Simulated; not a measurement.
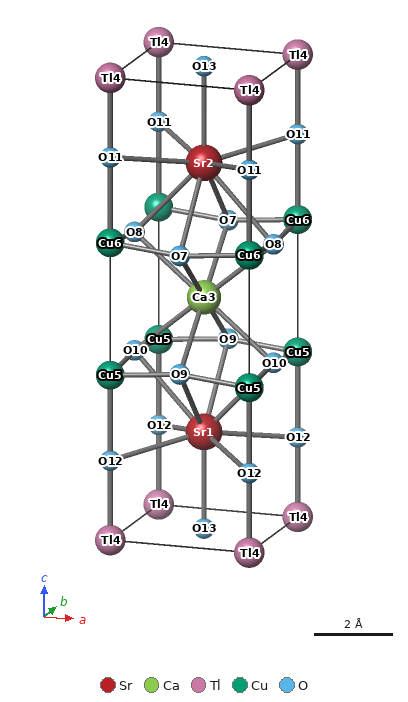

Figure 1. The input geometry (ball-and-stick view of the cell of the calculation, seen slightly off an axis; atoms are numbered from 1 in the order of the input).

**Field-gradient calculation of Sr2CaTlCu2O7**

The run: field-gradient calculation of Sr2CaTlCu2O7 (P4/mmm, 13 atoms in the cell). Method and program: DFT, PBE, plane waves, PAW, no spin polarisation.

The structure derives from a Materials Project entry. Figures and captions count atoms from 1; the log counts them from 0 in places.

Input:
```yaml
crystal:
  lattice:
    - [3.781958, 0.0, 0.0]
    - [0.0, 3.781958, 0.0]
    - [0.0, 0.0, 12.290585]
  atoms:
    - { symbol: Sr, position: [0.5, 0.5, 0.209065] }
    - { symbol: Sr, position: [0.5, 0.5, 0.790935] }
    - { symbol: Ca, position: [0.5, 0.5, 0.5] }
    - { symbol: Tl, position: [0.0, 0.0, 0.0] }
    - { symbol: Cu, position: [0.0, 0.0, 0.356823] }
    - { symbol: Cu, position: [0.0, 0.0, 0.643177] }
    - { symbol: O, position: [0.5, 0.0, 0.628136] }
    - { symbol: O, position: [0.0, 0.5, 0.628136] }
    - { symbol: O, position: [0.5, 0.0, 0.371864] }
    - { symbol: O, position: [0.0, 0.5, 0.371864] }
    - { symbol: O, position: [0.0, 0.0, 0.827903] }
    - { symbol: O, position: [0.0, 0.0, 0.172097] }
    - { symbol: O, position: [0.5, 0.5, 0.0] }
kpoints:
  mp_grid: { grid: [9, 9, 3] }
scf:
  occupations: { method: fermi_dirac, width: 0.05 }
hamiltonian:
  xc: pbe
  pseudopotentials: { kind: paw }
output:
  forces: true
  stress: true
  populations: true
  efg:
    quadrupole_moments_barn: { Sr: 0.305, Ca: -0.0408, Cu: -0.22, O: -0.02558 }
    contact_densities: true
basis:
  ecutwfc: "400 eV"
```

Run on 1 thread of Arm Neoverse V1, 24 GiB of memory available, shared host.

Run as:
```bash
dft run input.yaml --threads 1 --pin off --max-ram 2560MiB --backend cpu --events-out ev --progress --plain --runs-dir out
```

The program's output:
```
Warning: basis.ecutwfc = 400 eV is below the records' recommended 420 eV, and the density's cutoff is lower with it unless basis.ecutrho_ratio is high enough to keep the records' density cutoff: compare with a run at a higher cutoff
Sr, Tl: output.efg is read without spin–orbit coupling, which moves field gradients at and beside such atoms by some per cent and up to a factor of two; PAW files take it under magnetization.noncollinear and magnetization.spin_orbit
Engine: dft, aarch64-unknown-linux-gnu
Pseudopotentials: kind: paw
Pseudopotential: Sr, paw, valence charge 10, recommended cutoff 420 eV (normal), Sr.paw
Pseudopotential: Ca, paw, valence charge 10, recommended cutoff 420 eV (normal), Ca.paw
Pseudopotential: Tl, paw, valence charge 13, recommended cutoff 420 eV (normal), Tl.paw
Pseudopotential: Cu, paw, valence charge 19, recommended cutoff 420 eV (normal), Cu.paw
Pseudopotential: O, paw, valence charge 6, recommended cutoff 420 eV (normal), O.paw
Functional definition: PBE
  parameter kappa = 0.804
  parameter beta = 0.06672455060314922
  exchange = pbe_x(kappa = kappa, mu = beta*pi^2/3)
  correlation = pbe_c(beta = beta)
Crystal: 13 atoms, lattice volume = 175.795 Å³
Basis set: ecut = 400 eV, 3177 PW (Γ), exchange–correlation on 50×50×162 points (8 copies of the dense FFT grid, shifted against one another)
Bands: 75, of which v1, the nominal top of the filled ones, is band 62 counted from 1 (61 counted from 0)
Symmetry: 16 space group operations
Space group: P4/mmm (ITA 123), of the structure as read, at distance tolerance 5.6e-5 Å
k-points: 30 of 243
Non-local potential: Sr, projectors of the file, l = 0: 3, l = 1: 2, l = 2: 2
Non-local potential: Ca, projectors of the file, l = 0: 3, l = 1: 2, l = 2: 2
Non-local potential: Tl, projectors of the file, l = 0: 2, l = 1: 2, l = 2: 2, l = 3: 1
Non-local potential: Cu, projectors of the file, l = 0: 3, l = 1: 2, l = 2: 3, l = 3: 1
Non-local potential: O, projectors of the file, l = 0: 2, l = 1: 2, l = 2: 1
PAW form: soft (Blöchl's): semilocal exchange-correlation on the pseudo side does not see the compensation charge
PAW one-centre angular grid: Sr, 110 points (default); XC on 64 Gauss nodes
PAW one-centre angular grid: Ca, 110 points (default); XC on 64 Gauss nodes
PAW one-centre angular grid: Tl, 590 points (default); XC on 64 Gauss nodes
PAW one-centre angular grid: Cu, 590 points (default); XC on 64 Gauss nodes
PAW one-centre angular grid: O, 110 points (default); XC on 64 Gauss nodes
Initial density: superposition of atomic densities (neutral atoms: chi_scale 0, normalization atom), corrected by the library's trained network
Initial wavefunctions: pseudopotential atomic-orbital guess
Functional: x = pbe(κ = 0.804, μ = 0.2195149727645171), c = pbe(β = 0.06672455060314922)
SCF iter   1: F=—  HF=-37575.972204 eV  |F-HF|=—  |Δ(HF+E_count)|=         —  Δρ=9.44e-3  dr2=1.43e-1  ethr=1.77e-3  ⟨swp⟩=7.9  Hψ=9987  notcnv=0  defer=89
preconditioner: auto → Kerker (q_TF=auto, 2.571 Å⁻¹)  [metal: Δε(μ)=0.015 eV  Ē_g=13.379 eV  σ=0.050 eV  W_gap=0.08  n_scr=58 (ndim 8)  ℏωp=28.1 eV  f_vac=0.010  D(μ)=2.30/eV (n_scr^D=6)]
SCF iter   2: F=—  HF=-37575.963958 eV  |F-HF|=—  |Δ(HF+E_count)|=   8.25e-3  Δρ=2.60e-3  dr2=2.42e-2  ethr=1.17e-4  ⟨swp⟩=2.4  Hψ=3564  notcnv=0  defer=168
SCF iter   3: F=—  HF=-37575.961436 eV  |F-HF|=—  |Δ(HF+E_count)|=   2.52e-3  Δρ=1.27e-3  dr2=1.26e-2  ethr=1.97e-5  ⟨swp⟩=1.0  Hψ=2037  notcnv=0  defer=168
SCF iter   4: F=—  HF=-37575.960382 eV  |F-HF|=—  |Δ(HF+E_count)|=   1.05e-3  Δρ=5.20e-4  dr2=4.03e-3  ethr=1.03e-5  ⟨swp⟩=1.0  Hψ=2037  notcnv=0  defer=168
SCF iter   5: F=—  HF=-37575.959976 eV  |F-HF|=—  |Δ(HF+E_count)|=   4.07e-4  Δρ=3.40e-4  dr2=1.71e-3  ethr=3.28e-6  ⟨swp⟩=1.2  Hψ=2076  notcnv=0  defer=168
SCF iter   6: F=—  HF=-37575.959759 eV  |F-HF|=—  |Δ(HF+E_count)|=   2.16e-4  Δρ=1.48e-4  dr2=3.74e-4  ethr=1.39e-6  ⟨swp⟩=1.5  Hψ=2204  notcnv=0  defer=168
SCF iter   7: F=—  HF=-37575.959718 eV  |F-HF|=—  |Δ(HF+E_count)|=   4.15e-5  Δρ=8.61e-5  dr2=7.11e-5  ethr=3.04e-7  ⟨swp⟩=2.1  Hψ=2637  notcnv=0  defer=168
SCF iter   8: F=—  HF=-37575.959749 eV  |F-HF|=—  |Δ(HF+E_count)|=   3.07e-5  Δρ=3.68e-5  dr2=5.07e-6  ethr=5.78e-8  ⟨swp⟩=2.1  Hψ=3284  notcnv=0  defer=168
SCF iter   9: F=—  HF=-37575.959748 eV  |F-HF|=—  |Δ(HF+E_count)|=   8.08e-7  Δρ=1.76e-5  dr2=1.67e-6  ethr=4.12e-9  ⟨swp⟩=2.0  Hψ=3158  notcnv=0  defer=172
SCF iter  10: F=—  HF=-37575.959748 eV  |F-HF|=—  |Δ(HF+E_count)|=   1.29e-7  Δρ=8.60e-6  dr2=3.48e-7  ethr=1.35e-9  ⟨swp⟩=2.4  Hψ=3061  notcnv=0  defer=172
SCF iter  11: F=-37575.959748 eV  HF=-37575.959748 eV  |F-HF|=3.84e-8  |Δ(HF+E_count)|=   2.62e-8  Δρ=2.66e-6  dr2=5.01e-8  ethr=8.13e-11  ⟨swp⟩=12.9  Hψ=10667  notcnv=0
SCF 1 converged in 11 iterations: F = -37575.959748 eV  dr2 = 5.01e-8
  greatest PAW one-centre occupation: 1.000 electrons in one spin orbital (limit 2), on the Cu atom at site 5 (counted from 0), in its partial waves of l = 0
```

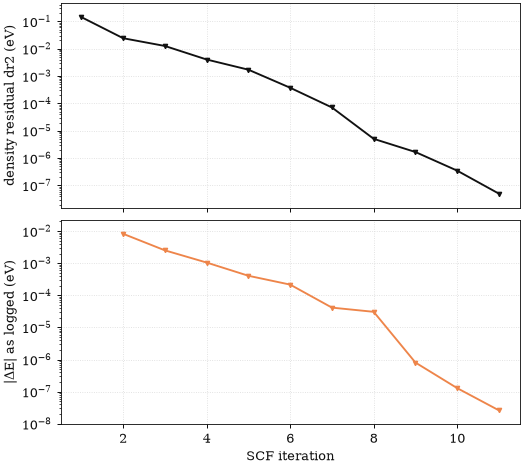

Figure 2. Convergence of the self-consistent field: density residual dr2 and size of the energy change against the SCF iteration. The residual falls at every step.

```
SCF converged after 11 iterations
Free energy (F): -37575.959748 eV
Harris-Foulkes:  -37575.959748 eV  (|F-HF|=3.84e-8)
Internal energy: -37575.934934 eV  (E = F + TS)
E sigma→0 (E₀):  -37575.947341 eV
Entropy (-TS):   -0.024814 eV (-1.909 meV/atom)
Fermi energy:    9.159748 eV
--- Per-component energies (eV) ---
  E_band       = -1148.164161
  E_kinetic    = 2925.487197
  E_local      = -18667.351376  (includes V_loc(G=0)·N_el)
  E_nonlocal   = 1892.231357
  E_hartree    = 7892.734416
  E_xc         = -1410.386547
  E_vxc        = -1528.440548  (∫ρ·V_xc dr)
  E_paw        = -20835.936088  (= ΣΔE_a)
  E_vpaw       = -1555.588900  (= ΣTr[D̂ρ^β])
  E_aug_tail   = 0.017762  (compensation charges beyond the density's cutoff)
  E_ewald      = -9372.731655
  E_smearing   = -0.024814  (= −TS)
  E_closure    = -0.000000  (closes the sum)
  Σ components = -37575.959748   (vs F -37575.959748, Δ=0.00e0)
--- Forces (eV/Å), atoms counted from 1 ---
  atom   1  Sr     0.00000000     0.00000000    -0.05389573
  atom   2  Sr     0.00000000     0.00000000     0.05389573
  atom   3  Ca     0.00000000     0.00000000     0.00000000
  atom   4  Tl    -0.00000000    -0.00000000     0.00000000
  atom   5  Cu     0.00000000     0.00000000     0.04225920
  atom   6  Cu     0.00000000     0.00000000    -0.04225920
  atom   7  O      0.00000000     0.00000000    -0.01915190
  atom   8  O     -0.00000000     0.00000000    -0.01915190
  atom   9  O      0.00000000     0.00000000     0.01915190
  atom  10  O     -0.00000000     0.00000000     0.01915190
  atom  11  O      0.00000000     0.00000000     0.01685965
  atom  12  O      0.00000000     0.00000000    -0.01685965
  atom  13  O      0.00000000     0.00000000     0.00000000
  max |Σ_I F_I| component: 3.47e-18 eV/Å
--- Stress (GPa, compression-positive) ---
       -0.155488       0.000000       0.000000
        0.000000      -0.155488       0.000000
        0.000000       0.000000      -0.016992
  P = ⅓ Tr σ = -0.1093 GPa (-1.093 kbar)
--- PAW observables at the nuclei: V_zz in 10²¹ V/m², potentials from the cell's mean, atoms counted from 1 ---
  atom   1  Sr V_zz =    -3.543400   η = 0.0000   by run symmetry: allowed   C_q = -26.1321 MHz
            electrostatic potential = -5512.118677 V   contact ρ = 401063.989347 e/Å³
  atom   2  Sr V_zz =    -3.543400   η = 0.0000   by run symmetry: allowed   C_q = -26.1321 MHz
            electrostatic potential = -5512.118677 V   contact ρ = 401063.989347 e/Å³
  atom   3  Ca V_zz =    -2.185226   η = 0.0000   by run symmetry: allowed   C_q = +2.1558 MHz
            electrostatic potential = -2218.980485 V   contact ρ = 41253.081439 e/Å³
  atom   4  Tl V_zz =   -47.306418   η = 0.0000   by run symmetry: allowed
            electrostatic potential = -17132.323633 V   contact ρ = 15283094.635504 e/Å³
  atom   5  Cu V_zz =    -8.927517   η = 0.0000   by run symmetry: allowed   C_q = +47.4906 MHz
            electrostatic potential = -3755.870609 V   contact ρ = 147554.911082 e/Å³
  atom   6  Cu V_zz =    -8.927517   η = 0.0000   by run symmetry: allowed   C_q = +47.4906 MHz
            electrostatic potential = -3755.870609 V   contact ρ = 147554.911082 e/Å³
  atom   7  O  V_zz =   +15.329728   η = 0.2758   by run symmetry: allowed   C_q = -9.4818 MHz
            electrostatic potential = -625.528222 V   contact ρ = 2157.633087 e/Å³
  atom   8  O  V_zz =   +15.329728   η = 0.2758   by run symmetry: allowed   C_q = -9.4818 MHz
            electrostatic potential = -625.528222 V   contact ρ = 2157.633087 e/Å³
  atom   9  O  V_zz =   +15.329728   η = 0.2758   by run symmetry: allowed   C_q = -9.4818 MHz
            electrostatic potential = -625.528222 V   contact ρ = 2157.633087 e/Å³
  atom  10  O  V_zz =   +15.329728   η = 0.2758   by run symmetry: allowed   C_q = -9.4818 MHz
            electrostatic potential = -625.528222 V   contact ρ = 2157.633087 e/Å³
  atom  11  O  V_zz =   +13.753661   η = 0.0000   by run symmetry: allowed   C_q = -8.5069 MHz
            electrostatic potential = -625.757644 V   contact ρ = 2159.302154 e/Å³
  atom  12  O  V_zz =   +13.753661   η = 0.0000   by run symmetry: allowed   C_q = -8.5069 MHz
            electrostatic potential = -625.757644 V   contact ρ = 2159.302154 e/Å³
  atom  13  O  V_zz =    -8.068482   η = 0.0000   by run symmetry: allowed   C_q = +4.9905 MHz
            electrostatic potential = -626.336528 V   contact ρ = 2160.152042 e/Å³
--- Band table (eV; the first three rows and the last of 30) ---
  k-point 0: bands = ["-103.5090", "-103.5090", "-61.0836", "-61.0836", "-61.0836", "-61.0836", "-60.4321", "-60.4317", "-28.9798", "-23.6500", "-23.6492", "-10.5731", "-10.0317", "-10.0317", "-8.9207", "-8.1446", "-7.8468", "-7.4580", "-7.3954", "-7.3558", "-6.8442", "-5.6086", "-5.6086", "-5.6075", "-5.6075", "-5.4706", "-5.0511", "-1.0252", "-0.8985", "-0.8985", "-0.7489", "-0.7412", "4.1149", "4.8464", "4.8464", "4.9250", "4.9250", "5.1003", "5.3316", "6.3152", "6.3311", "6.4298", "6.4753", "6.7076", "6.7076", "6.7390", "6.7390", "6.8908", "7.2141", "7.3883", "7.3883", "7.6185", "7.6568", "7.8867", "7.8867", "8.0887", "8.2155", "8.2155", "8.3189", "8.3189", "8.4286", "8.4286", "8.6061", "10.4440", "12.8974", "13.9183", "14.1611", "14.2680", "15.2050", "15.8575", "16.3678", "16.5060", "16.8921", "16.9331", "16.9331"]
  k-point 1: bands = ["-103.5090", "-103.5090", "-61.0836", "-61.0836", "-61.0836", "-61.0836", "-60.4321", "-60.4318", "-28.9798", "-23.6501", "-23.6491", "-10.5733", "-10.0317", "-10.0317", "-8.9163", "-8.1545", "-7.8451", "-7.4580", "-7.3978", "-7.3558", "-6.8307", "-5.6084", "-5.6084", "-5.6077", "-5.6077", "-5.4911", "-5.0377", "-1.0252", "-0.8986", "-0.8986", "-0.7485", "-0.7412", "4.1244", "4.8459", "4.8459", "4.9251", "4.9251", "5.0135", "5.4008", "6.3152", "6.3311", "6.4296", "6.4826", "6.7135", "6.7135", "6.7333", "6.7333", "6.8905", "7.2806", "7.3783", "7.3783", "7.5884", "7.6567", "7.9497", "7.9497", "8.0877", "8.1159", "8.1159", "8.3693", "8.3693", "8.4242", "8.4242", "8.5281", "10.5342", "12.6965", "13.9520", "14.1201", "14.6179", "15.2962", "15.5492", "16.3678", "16.4720", "16.9104", "16.9525", "16.9525"]
  k-point 2: bands = ["-103.5090", "-103.5090", "-61.0836", "-61.0836", "-61.0836", "-61.0836", "-60.4321", "-60.4317", "-28.9785", "-23.6465", "-23.6457", "-10.5403", "-10.1013", "-10.0301", "-8.8324", "-8.1422", "-7.8790", "-7.4627", "-7.4565", "-7.3788", "-6.8378", "-5.6008", "-5.6000", "-5.5688", "-5.5646", "-5.4669", "-5.0511", "-1.0088", "-0.9106", "-0.8986", "-0.7615", "-0.7513", "4.0020", "4.6050", "4.6317", "4.8702", "4.9419", "5.1477", "5.3477", "6.2065", "6.2318", "6.2762", "6.3336", "6.7148", "6.7549", "6.7715", "6.7757", "6.9942", "7.1823", "7.4152", "7.4397", "7.6547", "7.6555", "7.7877", "7.9039", "8.0767", "8.2615", "8.3017", "8.3677", "8.3953", "8.3997", "8.4304", "8.7488", "10.6211", "13.0757", "14.1246", "14.3457", "14.4540", "15.3485", "16.0268", "16.2887", "16.5620", "16.6694", "16.8899", "16.9665"]
  k-point 29: bands = ["-103.5091", "-103.5091", "-61.0838", "-61.0838", "-61.0837", "-61.0837", "-60.4320", "-60.4317", "-28.9589", "-23.5954", "-23.5946", "-10.4234", "-10.4188", "-10.0435", "-7.9267", "-7.8689", "-7.7437", "-7.6099", "-7.5575", "-7.3358", "-6.8329", "-5.7991", "-5.7844", "-5.7667", "-5.7595", "-5.6523", "-5.1465", "-0.9751", "-0.9736", "-0.7530", "-0.6876", "-0.5549", "2.4989", "2.7724", "3.6742", "3.6924", "4.0043", "4.3580", "4.5824", "5.3585", "5.3887", "5.5527", "5.5820", "5.5874", "6.2304", "6.3817", "7.2643", "7.7052", "7.7822", "7.8179", "7.9546", "8.0548", "8.0850", "8.2185", "8.3868", "8.4370", "8.4728", "8.6012", "8.6094", "8.8535", "9.0081", "11.1349", "11.5269", "11.5596", "13.5037", "15.1985", "15.2922", "15.6598", "15.7938", "16.1745", "16.6413", "16.6977", "16.7921", "16.9048", "17.5937"]
--- Löwdin populations: 13 sites ---
  site symbol       q [e]
     0     Sr      8.2642
     1     Sr      8.2642
     2     Ca      8.3388
     3     Tl     12.3136
     4     Cu     17.8525
     5     Cu     17.8525
     6      O      7.0381
     7      O      7.0381
     8      O      7.0381
     9      O      7.0381
    10      O      6.9867
    11      O      6.9867
    12      O      6.8749
  spilling = 0.009051 (of n_electrons = 123.000000)
```

File populations.tsv:
```
# site	symbol	l	j	q
# orbitals = lowdin
# n_electrons = 123.000000
# spilling = 0.009051
0	Sr	0_4S	-	1.948342
0	Sr	0_5S	-	0.341592
0	Sr	1_4P	-	5.974313
1	Sr	0_4S	-	1.948342
1	Sr	0_5S	-	0.341592
1	Sr	1_4P	-	5.974313
2	Ca	0_3S	-	1.985337
2	Ca	0_4S	-	0.363774
2	Ca	1_3P	-	5.989650
3	Tl	0_6S	-	1.135276
3	Tl	1_6P	-	1.236328
3	Tl	2_5D	-	9.941973
4	Cu	0_3S	-	1.994900
4	Cu	0_4S	-	0.556768
4	Cu	1_3P	-	5.997167
4	Cu	2_3D	-	9.303643
5	Cu	0_3S	-	1.994900
5	Cu	0_4S	-	0.556768
5	Cu	1_3P	-	5.997167
5	Cu	2_3D	-	9.303643
6	O	0_2S	-	1.848136
6	O	1_2P	-	5.190006
7	O	0_2S	-	1.848136
7	O	1_2P	-	5.190006
8	O	0_2S	-	1.848136
8	O	1_2P	-	5.190006
9	O	0_2S	-	1.848136
9	O	1_2P	-	5.190006
10	O	0_2S	-	1.836125
10	O	1_2P	-	5.150573
11	O	0_2S	-	1.836125
11	O	1_2P	-	5.150573
12	O	0_2S	-	1.853961
12	O	1_2P	-	5.020978
```

Summary:

```csv
quantity,value
outcome,converged
space group (tolerance 0.01 Å),P4/mmm (123)
electrons treated,123
free energy,−37575.9597 eV
Fermi energy,9.160 eV
pressure,−0.11 GPa
field gradient V_zz (10²¹ V/m²),"Sr −3.54, Sr −3.54, Ca −2.19, Tl −47.31, Cu −8.93, Cu −8.93, O 15.33, O 15.33 (the first 8 of 13 sites)"
largest force (length of the vector),0.054 eV/Å
wall time,41 s
peak memory,0.67 GiB
```

Settings chosen away from the usual ones: basis.ecutwfc = "400 eV". Warnings of the run: the cutoff is below the recommended one; the field gradients leave out spin–orbit coupling. The run has no spin polarisation, so a magnetic state may lie lower. Spin–orbit coupling is left out, which matters for Tl.
